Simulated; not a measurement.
Geometry relaxation, with input and output: GaAs (part 1 of 2)

System: GaAs (F-43m, 2 atoms in the cell).
Method: DFT HSE06, scalar-relativistic, plane waves, PAW, no spin polarisation (unnamed code).

The structure derives from a Materials Project entry. Figures and captions count atoms from 1; the log counts them from 0 in places.

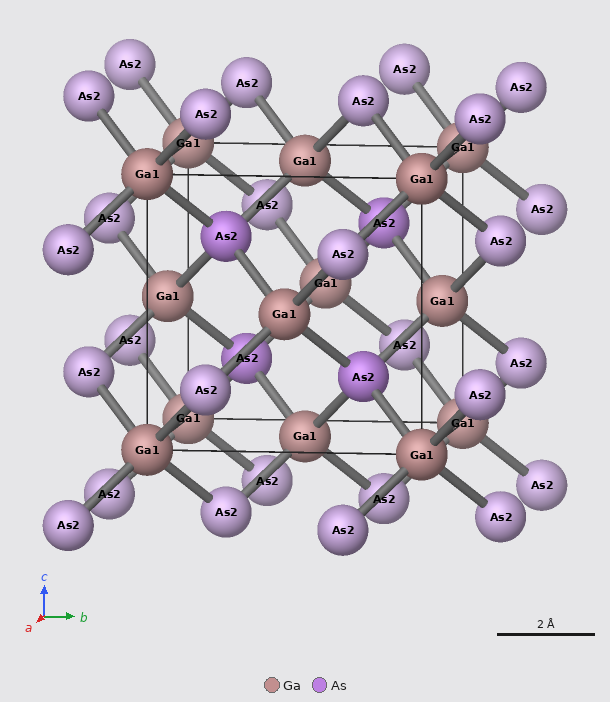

**Figure 1.** The structure as given in the input (ball-and-stick view of the cell 4 times as large as that of the calculation, set on its symmetry axes, seen at an oblique angle; neighbours outside the cell are drawn fainter; atoms are numbered from 1 in the order of the input). Near neighbours in the crystal (not all of them lie inside the picture): Ga has 4 As at 2.49 Å; As has 4 Ga at 2.49 Å.

Input
```yaml
crystal:
  lattice:
    - [0.0, 2.87509105, 2.87509105]
    - [2.87509105, 0.0, 2.87509105]
    - [2.87509105, 2.87509105, 0.0]
  atoms:
    - { symbol: Ga, position: [0.0, 0.0, 0.0] }
    - { symbol: As, position: [0.75, 0.75, 0.75] }
basis:
  ecutwfc: 420
kpoints:
  mp_grid: { grid: [8, 8, 8] }
hamiltonian:
  xc: hse06
scf:
  occupations: { method: gaussian, width: 0.02 }
output:
  forces: true
  stress: true
  eigenvalues: true
relax:
  adjacent_minimum: "off"
  f_tol: 0.005
  max_steps: 80
  cell: { stress_tol: 0.05 }
```

Hardware: 8 threads of Intel Xeon (Granite Rapids), 64 GiB of memory available, shared host.

Launch command:
```bash
dft run input.yaml --threads 8 --pin off --max-ram 20480MiB --backend cpu --events-out ev --progress --plain --runs-dir out
```

What the program printed
```
Engine: dft, x86_64-unknown-linux-gnu
Pseudopotentials: kind: paw
Pseudopotential: Ga, paw, valence charge 13, recommended cutoff 420 eV (normal), Ga.paw
Pseudopotential: As, paw, valence charge 15, recommended cutoff 420 eV (normal), As.paw
Functional definition: HSE06
  parameter a = 0.25
  parameter omega = 0.11/bohr
  exchange = pbe_x - a*pbe_x_sr(omega) + a*exact_x_sr(omega)
  correlation = pbe_c
Crystal: 2 atoms, lattice volume = 47.532 Å³
Basis set: ecut = 420 eV, 941 PW (Γ), exchange–correlation on 60×60×60 points (8 copies of the dense FFT grid, shifted against one another)
Bands: 18, of which v1, the nominal top of the filled ones, is band 14 counted from 1 (13 counted from 0)
Symmetry: 24 space group operations
Space group: F-43m (ITA 216), of the structure as read, at distance tolerance 3.6e-5 Å
k-points: 29 of 512 (time reversal used)
Non-local potential: Ga, projectors of the file, l = 0: 2, l = 1: 2, l = 2: 3, l = 3: 1
Non-local potential: As, projectors of the file, l = 0: 2, l = 1: 2, l = 2: 3, l = 3: 1
PAW form: soft (Blöchl's): semilocal exchange-correlation on the pseudo side does not see the compensation charge
PAW frozen core: Ga, regenerated for the run's functional, and the local potential with it (the file was generated under x = pbe(κ = 0.804, μ = 0.2195149727645171), c = pbe(β = 0.06672455060314922))
PAW frozen core: As, regenerated for the run's functional, and the local potential with it (the file was generated under x = pbe(κ = 0.804, μ = 0.2195149727645171), c = pbe(β = 0.06672455060314922))
PAW one-centre angular grid: Ga, 590 points (default); XC on 64 Gauss nodes
PAW one-centre angular grid: As, 590 points (default); XC on 64 Gauss nodes
Initial density: superposition of atomic densities (neutral atoms: chi_scale 0, normalization atom), corrected by the library's trained network
Initial wavefunctions: pseudopotential atomic-orbital guess
Functional: x = pbe(κ = 0.804, μ = 0.2195149727645171), c = pbe(β = 0.06672455060314922), warm-up for x = pbe(κ = 0.804, μ = 0.2195149727645171) + 0.25 (exact − pbe) at short range (hse, ω = 0.20786987370883472 Å⁻¹), c = pbe(β = 0.06672455060314922); HSE06 as pw.x's `hse` composes it (authors' and Libxc's form: `xc: wpbeh`)
SCF iter   1: F=—  HF=-8639.857180 eV  |F-HF|=—  |Δ(HF+E_count)|=         —  Δρ=1.82e-3  dr2=3.12e-3  ethr=1.77e-3  ⟨swp⟩=6.0  Hψ=1993  notcnv=0
preconditioner: auto → none  [insulator: Δε(μ)=0.135 eV  Ē_g=15.259 eV  σ=0.020 eV  W_gap=1.00  n_scr=14 (ndim 8)  ℏωp=22.9 eV  f_vac=0.105  D(μ)=0.00/eV (n_scr^D=0)]
iter 2 solved again at ethr=9.23e-7 eV; its pass at ethr=1.12e-5 eV (dr2=2.58e-4 eV) is discarded
SCF iter   2: F=—  HF=-8639.856672 eV  |F-HF|=—  |Δ(HF+E_count)|=   5.08e-4  Δρ=5.91e-4  dr2=2.63e-4  ethr=9.23e-7  ⟨swp⟩=3.0  Hψ=2492  notcnv=0
SCF iter   3: F=—  HF=-8639.856656 eV  |F-HF|=—  |Δ(HF+E_count)|=   1.59e-5  Δρ=2.72e-4  dr2=4.83e-5  ethr=9.23e-7  ⟨swp⟩=3.0  Hψ=1274  notcnv=0
SCF iter   4: F=—  HF=-8639.856682 eV  |F-HF|=—  |Δ(HF+E_count)|=   2.55e-5  Δρ=1.50e-4  dr2=1.40e-5  ethr=1.73e-7  ⟨swp⟩=3.0  Hψ=1112  notcnv=0
SCF iter   5: F=-8639.856686 eV  HF=-8639.856685 eV  |F-HF|=8.85e-7  |Δ(HF+E_count)|=   3.42e-6  Δρ=4.86e-5  dr2=1.03e-6  ethr=5.01e-8  ⟨swp⟩=3.0  Hψ=1052  notcnv=0
SCF 1 stopped early in 5 iterations: F = -8639.856686 eV  dr2 = 1.03e-6
  greatest PAW one-centre occupation: 0.999 electrons in one spin orbital (limit 2), on the As atom at site 1 (counted from 0), in its partial waves of l = 2
Initial density: handed on by an earlier stage of this run
Initial wavefunctions: those handed on with the density
Functional: x = pbe(κ = 0.804, μ = 0.2195149727645171) + 0.25 (exact − pbe) at short range (hse, ω = 0.20786987370883472 Å⁻¹), c = pbe(β = 0.06672455060314922); HSE06 as pw.x's `hse` composes it (authors' and Libxc's form: `xc: wpbeh`)
Exchange kernel: α = 0.2500, screened, ω = 0.2079 Å⁻¹, Wigner–Seitz truncation, v(0) = 1046.9314 eV·Å³, q-mesh 8×8×8, nearest image of the exchange supercell L = 32.53 Å, pair-density grid 15×15×15, without the augmentation charges, whose exchange is taken in its separable form by FFT convolution over the k-point mesh (sized by the pseudopotential files, 24×24×24 at the most), smooth part of the exact exchange by density-matrix convolution
Frozen-core exchange: fock
SCF iter   1: F=—  HF=-8641.599973 eV  |F-HF|=—  |Δ(HF+E_count)|=         —  Δρ=1.27e-2  dr2=2.94e-2  ethr=3.67e-8  ⟨swp⟩=8.0  Hψ=2847  notcnv=0
preconditioner: auto → none  [insulator: Δε(μ)=0.870 eV  Ē_g=17.947 eV  σ=0.020 eV  W_gap=1.00  n_scr=14 (ndim 8)  ℏωp=22.9 eV  f_vac=0.095  D(μ)=0.00/eV (n_scr^D=0)]
SCF iter   2: F=—  HF=-8641.580245 eV  |F-HF|=—  |Δ(HF+E_count)|=   1.97e-2  Δρ=2.91e-3  dr2=2.59e-3  ethr=3.67e-8  ⟨swp⟩=5.0  Hψ=2238  notcnv=0
SCF iter   3: F=—  HF=-8641.589884 eV  |F-HF|=—  |Δ(HF+E_count)|=   9.64e-3  Δρ=3.18e-3  dr2=1.61e-3  ethr=3.67e-8  ⟨swp⟩=5.0  Hψ=2141  notcnv=0
SCF iter   4: F=—  HF=-8641.589708 eV  |F-HF|=—  |Δ(HF+E_count)|=   1.76e-4  Δρ=1.12e-3  dr2=2.69e-4  ethr=3.67e-8  ⟨swp⟩=4.0  Hψ=1712  notcnv=0
SCF iter   5: F=—  HF=-8641.589720 eV  |F-HF|=—  |Δ(HF+E_count)|=   1.16e-5  Δρ=5.24e-5  dr2=2.05e-5  ethr=3.67e-8  ⟨swp⟩=4.0  Hψ=1229  notcnv=0
SCF iter   6: F=—  HF=-8641.589929 eV  |F-HF|=—  |Δ(HF+E_count)|=   2.09e-4  Δρ=2.29e-4  dr2=1.05e-5  ethr=9.76e-9  ⟨swp⟩=5.0  Hψ=1576  notcnv=0
SCF iter   7: F=-8641.589921 eV  HF=-8641.589922 eV  |F-HF|=2.06e-7  |Δ(HF+E_count)|=   7.32e-6  Δρ=1.87e-5  dr2=3.42e-7  ethr=9.76e-9  ⟨swp⟩=4.0  Hψ=1334  notcnv=0
SCF 2 stopped early in 7 iterations: F = -8641.589921 eV  dr2 = 3.42e-7
hybrid outer 1: dexx = +1.120e-2 eV, tail = 7.10e-5 eV
Exchange kernel: α = 0.2500, screened, ω = 0.2079 Å⁻¹, Wigner–Seitz truncation, v(0) = 1046.9314 eV·Å³, q-mesh 8×8×8, nearest image of the exchange supercell L = 32.53 Å, pair-density grid 15×15×15, without the augmentation charges, whose exchange is taken in its separable form by FFT convolution over the k-point mesh (sized by the pseudopotential files, 24×24×24 at the most), smooth part of the exact exchange by density-matrix convolution
Frozen-core exchange: fock
SCF iter   1: F=—  HF=-8641.590054 eV  |F-HF|=—  |Δ(HF+E_count)|=         —  Δρ=7.01e-5  dr2=2.21e-6  ethr=1.27e-6  ⟨swp⟩=3.7  Hψ=1169  notcnv=0
preconditioner: auto → none  [insulator: Δε(μ)=0.980 eV  Ē_g=17.781 eV  σ=0.020 eV  W_gap=1.00  n_scr=14 (ndim 8)  ℏωp=22.9 eV  f_vac=0.095  D(μ)=0.00/eV (n_scr^D=0)]
SCF iter   2: F=—  HF=-8641.590055 eV  |F-HF|=—  |Δ(HF+E_count)|=   8.67e-7  Δρ=3.00e-5  dr2=3.71e-7  ethr=5.99e-9  ⟨swp⟩=4.0  Hψ=1686  notcnv=0
SCF iter   3: F=—  HF=-8641.590056 eV  |F-HF|=—  |Δ(HF+E_count)|=   8.79e-7  Δρ=1.36e-5  dr2=1.06e-7  ethr=7.81e-10  ⟨swp⟩=3.2  Hψ=1346  notcnv=0
SCF iter   4: F=—  HF=-8641.590056 eV  |F-HF|=—  |Δ(HF+E_count)|=   2.48e-8  Δρ=1.26e-6  dr2=2.11e-9  ethr=3.17e-10  ⟨swp⟩=3.0  Hψ=1037  notcnv=0
SCF iter   5: F=—  HF=-8641.590056 eV  |F-HF|=—  |Δ(HF+E_count)|=   6.23e-9  Δρ=1.04e-6  dr2=8.54e-10  ethr=2.09e-12  ⟨swp⟩=4.0  Hψ=1725  notcnv=0
SCF iter   6: F=-8641.590056 eV  HF=-8641.590056 eV  |F-HF|=1.09e-9  |Δ(HF+E_count)|=  3.82e-10  Δρ=4.31e-7  dr2=3.45e-10  ethr=2.00e-12  ⟨swp⟩=3.0  Hψ=1190  notcnv=0
SCF 3 stopped early in 6 iterations: F = -8641.590056 eV  dr2 = 3.45e-10
hybrid outer 2: dexx = +1.165e-6 eV, tail = 3.71e-8 eV, Δε = 2.93e-3 eV (about 1.04e-4 eV left of the loop's levels)
Exchange kernel: α = 0.2500, screened, ω = 0.2079 Å⁻¹, Wigner–Seitz truncation, v(0) = 1046.9314 eV·Å³, q-mesh 8×8×8, nearest image of the exchange supercell L = 32.53 Å, pair-density grid 15×15×15, without the augmentation charges, whose exchange is taken in its separable form by FFT convolution over the k-point mesh (sized by the pseudopotential files, 24×24×24 at the most), smooth part of the exact exchange by density-matrix convolution
Frozen-core exchange: fock
SCF iter   1: F=—  HF=-8641.590056 eV  |F-HF|=—  |Δ(HF+E_count)|=         —  Δρ=2.58e-6  dr2=1.86e-9  ethr=6.63e-10  ⟨swp⟩=6.6  Hψ=1321  notcnv=0
preconditioner: auto → none  [insulator: Δε(μ)=0.981 eV  Ē_g=17.780 eV  σ=0.020 eV  W_gap=1.00  n_scr=14 (ndim 8)  ℏωp=22.9 eV  f_vac=0.095  D(μ)=0.00/eV (n_scr^D=0)]
SCF iter   2: F=—  HF=-8641.590056 eV  |F-HF|=—  |Δ(HF+E_count)|=  8.57e-10  Δρ=3.36e-7  dr2=8.46e-11  ethr=5.58e-12  ⟨swp⟩=4.0  Hψ=1392  notcnv=0
SCF iter   3: F=—  HF=-8641.590056 eV  |F-HF|=—  |Δ(HF+E_count)|=  2.31e-10  Δρ=2.73e-7  dr2=3.33e-11  ethr=1.00e-12  ⟨swp⟩=3.0  Hψ=1189  notcnv=0
SCF iter   4: F=-8641.590056 eV  HF=-8641.590056 eV  |F-HF|=5.46e-12  |Δ(HF+E_count)|=  1.64e-11  Δρ=5.39e-8  dr2=1.00e-12  ethr=1.00e-12  ⟨swp⟩=2.0  Hψ=928  notcnv=0
SCF 4 converged in 4 iterations: F = -8641.590056 eV  dr2 = 1.00e-12
  Residual-converged pass: ⟨swp⟩=3.9  Hψ=1699  notcnv=0  max |occ|·‖R‖ = 1.0e-8 eV (tolerance 1.0e-8 eV)  dr2=8.99e-13  dr2_onsite=7.71e-12  max |Δocc| = 2.4e-272
hybrid outer 3: dexx = +3.672e-10 eV, tail = 2.23e-11 eV, Δε = 1.26e-4 eV (about 6.78e-6 eV left of the loop's levels)
relax step   1: F+E_penalty+E_count = -8641.59005576 eV  Δ(F+E_penalty+E_count) = +0.000e0 eV  max|allowed force component| = 1.034e-16 eV/Å  Δτ_max = 0.0000 Å  P = -2.366 GPa  Ω = 47.532 Å³  (22 SCF iters, accepted)
Crystal: 2 atoms, lattice volume = 45.989 Å³
Basis set: ecut = 420 eV, 893 PW (Γ), exchange–correlation on 60×60×60 points (8 copies of the dense FFT grid, shifted against one another)
Exchange kernel: α = 0.2500, screened, ω = 0.2079 Å⁻¹, Wigner–Seitz truncation, v(0) = 1046.9312 eV·Å³, q-mesh 8×8×8, nearest image of the exchange supercell L = 32.17 Å, pair-density grid 15×15×15, without the augmentation charges, whose exchange is taken in its separable form by FFT convolution over the k-point mesh (sized by the pseudopotential files, 24×24×24 at the most), smooth part of the exact exchange by density-matrix convolution
Frozen-core exchange: fock
iter 1 solved again at ethr=6.32e-5 eV; its pass at ethr=1.00e-1 eV (dr2=1.77e-2 eV) is discarded
SCF iter   1: F=—  HF=-8641.363826 eV  |F-HF|=—  |Δ(HF+E_count)|=         —  Δρ=4.43e-3  dr2=6.88e-3  ethr=6.32e-5  ⟨swp⟩=4.2  Hψ=2957  notcnv=0
preconditioner: auto → none  [insulator: Δε(μ)=1.239 eV  Ē_g=18.190 eV  σ=0.020 eV  W_gap=1.00  n_scr=14 (ndim 8)  ℏωp=23.2 eV  f_vac=0.074  D(μ)=0.00/eV (n_scr^D=0)]
iter 2 solved again at ethr=6.19e-7 eV; its pass at ethr=2.24e-5 eV (dr2=1.73e-4 eV) is discarded
SCF iter   2: F=—  HF=-8641.356233 eV  |F-HF|=—  |Δ(HF+E_count)|=   7.59e-3  Δρ=7.45e-4  dr2=1.03e-2  ethr=6.19e-7  ⟨swp⟩=2.0  Hψ=2621  notcnv=0
SCF iter   3: F=—  HF=-8641.607792 eV  |F-HF|=—  |Δ(HF+E_count)|=   2.52e-1  Δρ=3.64e-3  dr2=3.46e-3  ethr=6.19e-7  ⟨swp⟩=4.0  Hψ=1952  notcnv=0
SCF iter   4: F=-8641.601968 eV  HF=-8641.601963 eV  |F-HF|=4.59e-6  |Δ(HF+E_count)|=   5.83e-3  Δρ=4.15e-4  dr2=9.86e-5  ethr=6.19e-7  ⟨swp⟩=4.0  Hψ=1873  notcnv=0
SCF 5 stopped early in 4 iterations: F = -8641.601968 eV  dr2 = 9.86e-5
hybrid outer 1: dexx = +2.523e-1 eV, tail = 6.65e-4 eV
Exchange kernel: α = 0.2500, screened, ω = 0.2079 Å⁻¹, Wigner–Seitz truncation, v(0) = 1046.9312 eV·Å³, q-mesh 8×8×8, nearest image of the exchange supercell L = 32.17 Å, pair-density grid 15×15×15, without the augmentation charges, whose exchange is taken in its separable form by FFT convolution over the k-point mesh (sized by the pseudopotential files, 24×24×24 at the most), smooth part of the exact exchange by density-matrix convolution
Frozen-core exchange: fock
SCF iter   1: F=—  HF=-8641.603183 eV  |F-HF|=—  |Δ(HF+E_count)|=         —  Δρ=2.31e-4  dr2=1.36e-5  ethr=1.19e-5  ⟨swp⟩=3.0  Hψ=1107  notcnv=0
preconditioner: auto → none  [insulator: Δε(μ)=1.259 eV  Ē_g=17.936 eV  σ=0.020 eV  W_gap=1.00  n_scr=14 (ndim 8)  ℏωp=23.2 eV  f_vac=0.082  D(μ)=0.00/eV (n_scr^D=0)]
SCF iter   2: F=—  HF=-8641.603223 eV  |F-HF|=—  |Δ(HF+E_count)|=   4.02e-5  Δρ=8.06e-5  dr2=1.88e-6  ethr=4.60e-8  ⟨swp⟩=4.0  Hψ=1667  notcnv=0
SCF iter   3: F=—  HF=-8641.603222 eV  |F-HF|=—  |Δ(HF+E_count)|=   1.04e-6  Δρ=5.80e-5  dr2=1.28e-6  ethr=3.97e-9  ⟨swp⟩=3.7  Hψ=1248  notcnv=0
SCF iter   4: F=—  HF=-8641.603222 eV  |F-HF|=—  |Δ(HF+E_count)|=   3.61e-9  Δρ=5.89e-6  dr2=3.71e-7  ethr=1.85e-9  ⟨swp⟩=3.0  Hψ=1185  notcnv=0
SCF iter   5: F=—  HF=-8641.603226 eV  |F-HF|=—  |Δ(HF+E_count)|=   4.08e-6  Δρ=2.30e-5  dr2=1.56e-7  ethr=1.10e-10  ⟨swp⟩=4.3  Hψ=1751  notcnv=0
SCF iter   6: F=—  HF=-8641.603226 eV  |F-HF|=—  |Δ(HF+E_count)|=   6.60e-8  Δρ=4.77e-6  dr2=9.88e-9  ethr=1.10e-10  ⟨swp⟩=3.7  Hψ=1209  notcnv=0
SCF iter   7: F=—  HF=-8641.603226 eV  |F-HF|=—  |Δ(HF+E_count)|=   4.92e-8  Δρ=2.79e-6  dr2=2.96e-9  ethr=1.35e-11  ⟨swp⟩=4.0  Hψ=1570  notcnv=0
SCF iter   8: F=-8641.603226 eV  HF=-8641.603226 eV  |F-HF|=5.28e-10  |Δ(HF+E_count)|=   3.91e-9  Δρ=6.81e-7  dr2=8.39e-10  ethr=7.90e-12  ⟨swp⟩=4.0  Hψ=1304  notcnv=0
SCF 6 stopped early in 8 iterations: F = -8641.603226 eV  dr2 = 8.39e-10
hybrid outer 2: dexx = +5.565e-6 eV, tail = 9.69e-7 eV, Δε = 1.28e-2 eV (about 6.38e-4 eV left of the loop's levels)
Exchange kernel: α = 0.2500, screened, ω = 0.2079 Å⁻¹, Wigner–Seitz truncation, v(0) = 1046.9312 eV·Å³, q-mesh 8×8×8, nearest image of the exchange supercell L = 32.17 Å, pair-density grid 15×15×15, without the augmentation charges, whose exchange is taken in its separable form by FFT convolution over the k-point mesh (sized by the pseudopotential files, 24×24×24 at the most), smooth part of the exact exchange by density-matrix convolution
Frozen-core exchange: fock
SCF iter   1: F=—  HF=-8641.603227 eV  |F-HF|=—  |Δ(HF+E_count)|=         —  Δρ=4.97e-6  dr2=7.07e-9  ethr=1.73e-8  ⟨swp⟩=5.0  Hψ=1228  notcnv=0
preconditioner: auto → none  [insulator: Δε(μ)=1.258 eV  Ē_g=17.938 eV  σ=0.020 eV  W_gap=1.00  n_scr=14 (ndim 8)  ℏωp=23.2 eV  f_vac=0.083  D(μ)=0.00/eV (n_scr^D=0)]
SCF iter   2: F=—  HF=-8641.603227 eV  |F-HF|=—  |Δ(HF+E_count)|=   1.63e-9  Δρ=1.24e-6  dr2=6.90e-10  ethr=2.39e-11  ⟨swp⟩=4.0  Hψ=1651  notcnv=0
SCF iter   3: F=—  HF=-8641.603227 eV  |F-HF|=—  |Δ(HF+E_count)|=  3.27e-11  Δρ=2.58e-7  dr2=1.66e-10  ethr=1.11e-12  ⟨swp⟩=3.0  Hψ=1217  notcnv=0
SCF iter   4: F=-8641.603227 eV  HF=-8641.603227 eV  |F-HF|=4.00e-11  |Δ(HF+E_count)|=   1.30e-9  Δρ=3.26e-7  dr2=5.55e-11  ethr=1.00e-12  ⟨swp⟩=4.0  Hψ=1552  notcnv=0
SCF 7 stopped early in 4 iterations: F = -8641.603227 eV  dr2 = 5.55e-11
hybrid outer 3: dexx = +1.539e-9 eV, tail = 1.62e-10 eV, Δε = 1.09e-4 eV (about 5.21e-6 eV left of the loop's levels)
Exchange kernel: α = 0.2500, screened, ω = 0.2079 Å⁻¹, Wigner–Seitz truncation, v(0) = 1046.9312 eV·Å³, q-mesh 8×8×8, nearest image of the exchange supercell L = 32.17 Å, pair-density grid 15×15×15, without the augmentation charges, whose exchange is taken in its separable form by FFT convolution over the k-point mesh (sized by the pseudopotential files, 24×24×24 at the most), smooth part of the exact exchange by density-matrix convolution
Frozen-core exchange: fock
SCF iter   1: F=—  HF=-8641.603227 eV  |F-HF|=—  |Δ(HF+E_count)|=         —  Δρ=8.16e-8  dr2=1.92e-12  ethr=2.89e-12  ⟨swp⟩=7.4  Hψ=1438  notcnv=0
preconditioner: auto → none  [insulator: Δε(μ)=1.258 eV  Ē_g=17.939 eV  σ=0.020 eV  W_gap=1.00  n_scr=14 (ndim 8)  ℏωp=23.2 eV  f_vac=0.083  D(μ)=0.00/eV (n_scr^D=0)]
SCF iter   2: F=-8641.603227 eV  HF=-8641.603227 eV  |F-HF|=0.00e0  |Δ(HF+E_count)|=  5.46e-12  Δρ=6.10e-8  dr2=1.33e-12  ethr=1.00e-12  ⟨swp⟩=2.0  Hψ=928  notcnv=0
SCF 8 converged in 2 iterations: F = -8641.603227 eV  dr2 = 1.33e-12
  Residual-converged pass: ⟨swp⟩=4.0  Hψ=1629  notcnv=0  max |occ|·‖R‖ = 9.7e-9 eV (tolerance 1.0e-8 eV)  dr2=1.68e-12  dr2_onsite=1.83e-12  max |Δocc| = 0.0e0
hybrid outer 4: dexx = +1.876e-12 eV, tail = 5.87e-12 eV, Δε = 1.51e-5 eV (about 5.77e-6 eV left of the loop's levels)
relax step   2: F+E_penalty+E_count = -8641.60322682 eV  Δ(F+E_penalty+E_count) = -1.317e-2 eV  max|allowed force component| = 1.243e-17 eV/Å  Δτ_max = 0.0000 Å  P = -0.184 GPa  Ω = 45.989 Å³  energy of the carried Pulay correction = +5.597e-4 eV  (18 SCF iters, accepted)
```

Timing: the HSE06 cell relaxation behind this (2 atoms in its input) needed 46 s of wall time on 8 threads of Intel Xeon 6975P-C (Granite Rapids). The machine was shared, and the unnamed code was a development build.
